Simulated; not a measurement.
# Magnons of NiPt₃

NiPt₃ in the cubic space group Pm3̄m; a = 3.855 Å. Magnons computed with PBEsol, from exchange couplings between the atomic moments.

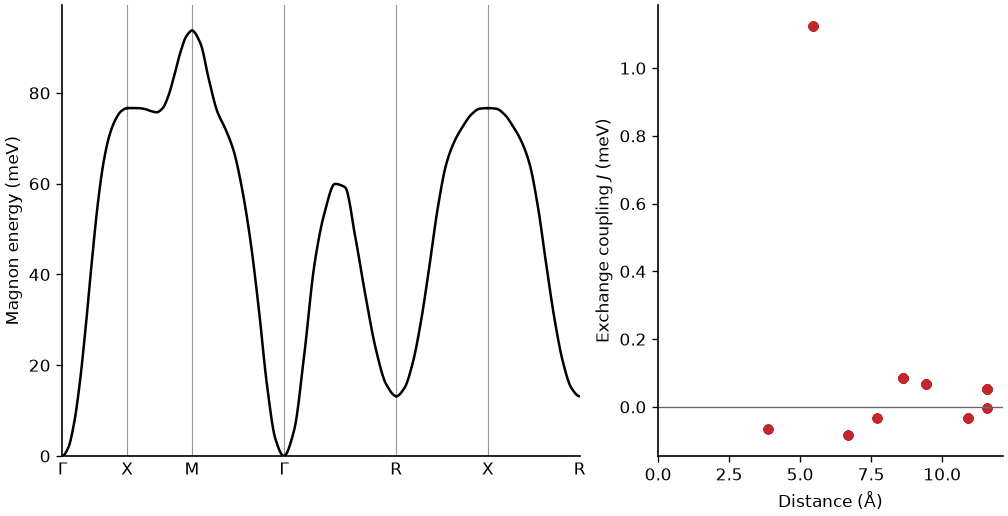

The order computed is ferromagnetic, with moments of 0.65 μB on Ni. Of the magnetic orders that were compared for this material it has the lowest energy; the real crystal may still order differently. The one branch reaches up to 93.8 meV, at M. From Γ towards X the energy starts as the square of the wavevector, as it should in a ferromagnet. The right-hand panel shows the strongest couplings. The largest, 1.1 meV between Ni atoms 5.45 Å apart, favours parallel moments. Energies are minus the sum of J e·e′ over all pairs, each counted twice, with unit vectors e. The energy of a magnon is set by couplings divided by the moment that turns. Here that is 1.0 μB an atom, more than the 0.6 μB inside the region counted as the atom: part of the spin density lies outside it. The calculation is adiabatic: no gap from magnetic anisotropy, and no damping, which in a metal can wash out the upper branches.

The structure is taken as given: this run doesn't tell whether it is the form that the compound takes at room conditions.

Measured cost: 4.9 min on 4 threads of Arm Neoverse V1, shared host (SCF, exchange couplings and bands, from a saved state, PBEsol, spin-polarised, NiPt3, 4 atoms, k-mesh 10×10×10, cutoff 420 eV). The earlier runs whose files it reads are not counted.
